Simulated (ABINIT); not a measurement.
O: positron calculation (part 1 of 2)

O (C2/m, 2 atoms in the cell), computed with Kohn-Sham DFT of a periodic cell, PBE, JTH PAW PBE v2.0, no spin polarisation (ABINIT 10.8.3).

The structure derives from a Materials Project entry.

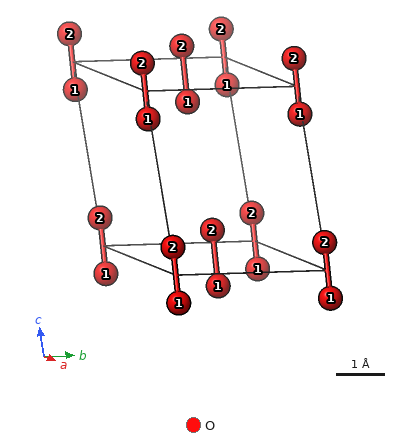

**Figure 1.** The structure as given in the input (ball-and-stick view of the cell 2 times as large as that of the calculation, set on its symmetry axes, seen slightly off an axis; atoms are numbered from 1 in the order of the input).

## Input
```
# Datasets
ndtset 2

# Pseudopotentials
pp_dirpath "./"
pseudos "O.GGA_PBE-JTH.xml"

# Structure
acell 3*1.0
rprim
     5.3883704637    -3.1415108318     0.0000000000
     5.3883704637     3.1415108318     0.0000000000
    -4.5249329602     0.0000000000     6.8919260075
ntypat 1
znucl 8
natom 2
typat 1 1
chkprim 0
chksymtnons 0
tolsym 1.0e-6
xred
   0.9745461700   0.9745461700   0.8444259800
   0.0254538300   0.0254538300   0.1555740200

# Plane-wave basis
ecut 19.0
pawecutdg 38.0
pawovlp 30

# Exchange and correlation
ixc 11

# SCF cycle
nstep 80

# Output
iomode 3
prteig 0
prtebands 0
prtwf 0

# Dataset 1: electrons
kptopt1 1
ngkpt1 7 7 5
nshiftk1 1
shiftk1 0.0 0.0 0.0
nband1 10
occopt1 3
tsmear1 0.05 eV
tolvrs1 1.0e-10
prtden1 1

# Dataset 2: positron in the electrons' density
positron2 1
ixcpositron2 11
getden2 1
kptopt2 0
nkpt2 1
kpt2 0.0 0.0 0.0
nband2 1
occopt2 2
occ2 1.0
posocc2 1.0
toldfe2 1.0e-7
nline2 10
nnsclo2 2
optforces2 0
optstress2 0
prtden2 0
```

Launch command:
```bash
abinit run.abi > log 2>&1
```

## The program's output
```
.Version 10.8.3 of ABINIT
 DATASET    1 : space group C2/m (# 12); Bravais mC (1-face-center monocl.)
================================================================================
 Values of the parameters that define the memory need for DATASET  1.
     intxc =       0    ionmov =       0      iscf =      17    lmnmax =       8
     lnmax =       4     mgfft =      36  mpssoang =       2    mqgrid =    3001
     natom =       2  nloc_mem =       2    nspden =       1   nspinor =       1
    nsppol =       1      nsym =       4    n1xccc =       1    ntypat =       1
    occopt =       3   xclevel =       2
       mpw =         937          nfft =       26244          nkpt =          72
 PAW method is used; the additional fine FFT grid is defined by:
   mgfftf=        48    nfftf =     62208
================================================================================
================================================================================

 DATASET    2 : space group C2/m (# 12); Bravais mC (1-face-center monocl.)
================================================================================
 Values of the parameters that define the memory need for DATASET  2.
     intxc =       0    ionmov =       0      iscf =      17    lmnmax =       8
     lnmax =       4     mgfft =      36  mpssoang =       2    mqgrid =    3001
     natom =       2  nloc_mem =       2    nspden =       1   nspinor =       1
    nsppol =       1      nsym =       4    n1xccc =       1    ntypat =       1
    occopt =       2   xclevel =       2
       mpw =         462          nfft =       26244          nkpt =           1
 PAW method is used; the additional fine FFT grid is defined by:
   mgfftf=        48    nfftf =     62208
================================================================================
================================================================================

--------------------------------------------------------------------------------
------------- Echo of variables that govern the present computation ------------
--------------------------------------------------------------------------------
 -outvars: echo values of preprocessed input variables --------
            acell      1.0000000000E+00  1.0000000000E+00  1.0000000000E+00 Bohr
              amu      1.59994000E+01
          chkprim           0
      chksymtnons           0
             ecut      1.90000000E+01 Hartree
           getden1          0
           getden2          1
                       outvar_i_n : Printing only first  50 k-points.
              ixc          11
      ixcpositron1          1
      ixcpositron2         11
           jdtset        1    2
                       outvar_i_n : Printing only first  50 k-points.
           kptopt1          1
           kptopt2          0
         kptrlatt        7    0    0      0    7    0      0    0    5
          kptrlen1     4.12230707E+01
          kptrlen2     3.00000000E+01
            natom           2
            nband1         10
            nband2          1
           ndtset           2
            ngfft          27      27      36
          ngfftdg          36      36      48
             nkpt1         72
             nkpt2          1
            nline1          4
            nline2         10
           nnsclo1          0
           nnsclo2          2
            nstep          80
             nsym           4
           ntypat           1
                       prtocc : prtvol=0, do not print more k-points.
           occopt1          3
           occopt2          2
        optforces1          2
        optforces2          0
        optstress1          1
        optstress2          0
        pawecutdg      3.80000000E+01 Hartree
          pawovlp      3.0000000000E+01
         positron1          0
         positron2          1
           prtden1          1
           prtden2          0
        prtebands           0
           prteig           0
            prtwf           0
            rprim      5.3883704637E+00 -3.1415108318E+00  0.0000000000E+00
                       5.3883704637E+00  3.1415108318E+00  0.0000000000E+00
                      -4.5249329602E+00  0.0000000000E+00  6.8919260075E+00
           shiftk1     0.00000000E+00  0.00000000E+00  0.00000000E+00
           shiftk2     5.00000000E-01  5.00000000E-01  5.00000000E-01
          spgroup          12
           toldfe1     0.00000000E+00 Hartree
           toldfe2     1.00000000E-07 Hartree
           tolsym      1.00000000E-06
           tolvrs1     1.00000000E-10
           tolvrs2     0.00000000E+00
           tsmear1     1.83746611E-03 Hartree
           tsmear2     1.00000000E-02 Hartree
            typat      1  1
           useylm           1
                       outvars : Printing only first  50 k-points.
           xangst      3.5356767073E+00 -4.5436641549E-17  3.0796639223E+00
                      -2.2736240635E-01 -1.3314846427E-19  5.6738625763E-01
            xcart      6.6814606465E+00 -8.5862808609E-17  5.8197213730E+00
                      -4.2965267933E-01 -2.5161413156E-19  1.0722046345E+00
             xred      9.7454617000E-01  9.7454617000E-01  8.4442598000E-01
                       2.5453830000E-02  2.5453830000E-02  1.5557402000E-01
            znucl        8.00000

================================================================================

 chkinp: Checking input parameters for consistency, jdtset=   1.

 chkinp: Checking input parameters for consistency, jdtset=   2.

================================================================================
== DATASET  1 ==================================================================

--- !DatasetInfo
iteration_state: {dtset: 1, }
dimensions: {natom: 2, nkpt: 72, mband: 10, nsppol: 1, nspinor: 1, nspden: 1, mpw: 937, }
cutoff_energies: {ecut:  19.0, pawecutdg:  38.0, }
electrons: {nelect:   1.20000000E+01, charge:   0.00000000E+00, occopt:   3.00000000E+00, tsmear:   1.83746611E-03, }
meta: {optdriver: 0, ionmov: 0, optcell: 0, iscf: 17, paral_kgb: 0, }
...

 Exchange-correlation functional for the present dataset will be:
  GGA: Perdew-Burke-Ernzerhof functional - ixc=11
  J.P.Perdew, K.Burke, M.Ernzerhof, PRL 77, 3865 (1996)

 Real(R)+Recip(G) space primitive vectors, cartesian coordinates (Bohr,Bohr^-1):
 R(1)=  5.3883705 -3.1415108  0.0000000  G(1)=  0.0927924 -0.1591591  0.0609234
 R(2)=  5.3883705  3.1415108  0.0000000  G(2)=  0.0927924  0.1591591  0.0609234
 R(3)= -4.5249330  0.0000000  6.8919260  G(3)=  0.0000000  0.0000000  0.1450973
 Unit cell volume ucvol=  2.3332787E+02 bohr^3
 Angles (23,13,12)=  1.18303201E+02  1.18303201E+02  6.04858127E+01 degrees

 Coarse grid specifications (used for wave-functions):

 getcut: wavevector=  0.0000  0.0000  0.0000  ngfft=  27  27  36
         ecut(hartree)=     19.000   => boxcut(ratio)=   2.12576

 Fine grid specifications (used for densities):

 getcut: wavevector=  0.0000  0.0000  0.0000  ngfft=  36  36  48
         ecut(hartree)=     38.000   => boxcut(ratio)=   2.08031

--- Pseudopotential description ------------------------------------------------
- pspini: atom type   1  psp file is ./O.GGA_PBE-JTH.xml
 Pseudopotential format is: paw10
 basis_size (lnmax)=  4 (lmn_size=  8), orbitals=   0   0   1   1
 Spheres core radius: rc_sph= 1.41465230
 Shapefunction is SIN type: shapef(r)=[sin(pi*r/rshp)/(pi*r/rshp)]**2
 Radius for shape functions =  1.20231231
 Compensation charge density is not taken into account in XC energy/potential

   1.10205620E+02                                ecore*ucvol(ha*bohr**3)
--------------------------------------------------------------------------------

================================================================================

--- !BeginCycle
iteration_state: {dtset: 1, }
solver: {iscf: 17, nstep: 80, nline: 4, wfoptalg: 10, }
tolerances: {tolvrs: 1.00E-10, }
...

     iter   Etot(hartree)      deltaE(h)  residm     nres2
 ETOT  1  -32.105208180774    -3.211E+01 7.845E-02 6.038E+00
 ETOT  2  -32.115262050706    -1.005E-02 3.075E-03 5.896E-01
 ETOT  3  -32.114790211283     4.718E-04 4.873E-04 1.792E-01
 ETOT  4  -32.114731626179     5.859E-05 1.877E-04 1.206E-02
 ETOT  5  -32.114731187047     4.391E-07 1.494E-05 1.657E-03
 ETOT  6  -32.114737231601    -6.045E-06 3.113E-05 1.731E-04
 ETOT  7  -32.114737845128    -6.135E-07 1.392E-06 2.175E-05
 ETOT  8  -32.114738111198    -2.661E-07 3.635E-06 1.183E-06
 ETOT  9  -32.114738132921    -2.172E-08 1.355E-07 1.054E-07
 ETOT 10  -32.114738134883    -1.963E-09 3.669E-07 3.829E-09
 ETOT 11  -32.114738135069    -1.855E-10 1.371E-08 2.284E-10
 ETOT 12  -32.114738135083    -1.377E-11 3.969E-08 2.116E-11

 At SCF step   12       nres2   =  2.12E-11 < tolvrs=  1.00E-10 =>converged.

 Cartesian components of stress tensor (hartree/bohr^3)
  sigma(1 1)=  1.95352027E-05  sigma(3 2)=  0.00000000E+00
  sigma(2 2)=  1.26335838E-04  sigma(3 1)= -3.52449614E-05
  sigma(3 3)=  1.14273395E-04  sigma(2 1)=  0.00000000E+00

--- !ResultsGS
iteration_state: {dtset: 1, }
comment   : Summary of ground state results
lattice_vectors:
- [  5.3883705,  -3.1415108,   0.0000000, ]
- [  5.3883705,   3.1415108,   0.0000000, ]
- [ -4.5249330,   0.0000000,   6.8919260, ]
lattice_lengths: [   6.23728,    6.23728,    8.24461, ]
lattice_angles: [118.303, 118.303,  60.486, ] # degrees, (23, 13, 12)
lattice_volume:   2.3332787E+02
convergence: {deltae: -1.377E-11, res2:  2.116E-11, residm:  3.969E-08, diffor: null, }
etotal    :  -3.21147381E+01
entropy   :   0.00000000E+00
fermie    :  -5.74206041E-02
cartesian_stress_tensor: # hartree/bohr^3
- [  1.95352027E-05,   0.00000000E+00,  -3.52449614E-05, ]
- [  0.00000000E+00,   1.26335838E-04,   0.00000000E+00, ]
- [ -3.52449614E-05,   0.00000000E+00,   1.14273395E-04, ]
pressure_GPa:  -2.5512E+00
xred      :
- [  9.7455E-01,   9.7455E-01,   8.4443E-01,  O]
- [  2.5454E-02,   2.5454E-02,   1.5557E-01,  O]
cartesian_forces: # hartree/bohr
- [ -4.08450792E-03,  -7.26830723E-19,   1.87761894E-03, ]
- [  4.08450792E-03,   7.26830723E-19,  -1.87761894E-03, ]
force_length_stats: {min:   4.49540408E-03, max:   4.49540408E-03, mean:   4.49540408E-03, }
...

 Integrated electronic density in atomic spheres:
 ------------------------------------------------
 Atom  Sphere_radius  Integrated_density
    1        1.41465          4.51679651
    2        1.41465          4.51679651

================================================================================

 ----iterations are completed or convergence reached----

 Mean square residual over all n,k,spin=   72.326E-12; max=  39.690E-09
 reduced coordinates (array xred) for    2 atoms
       0.974546170000      0.974546170000      0.844425980000
       0.025453830000      0.025453830000      0.155574020000
 rms dE/dt=  2.5535E-02; max dE/dt=  3.1423E-02; dE/dt below (all hartree)
    1       0.022008841829      0.022008841829     -0.031422535280
    2      -0.022008841829     -0.022008841829      0.031422535280
```

Cost: the ABINIT run behind this (2 atoms in its input) took 18 s of wall time on one thread of Arm Neoverse V2. The host was shared with other jobs.
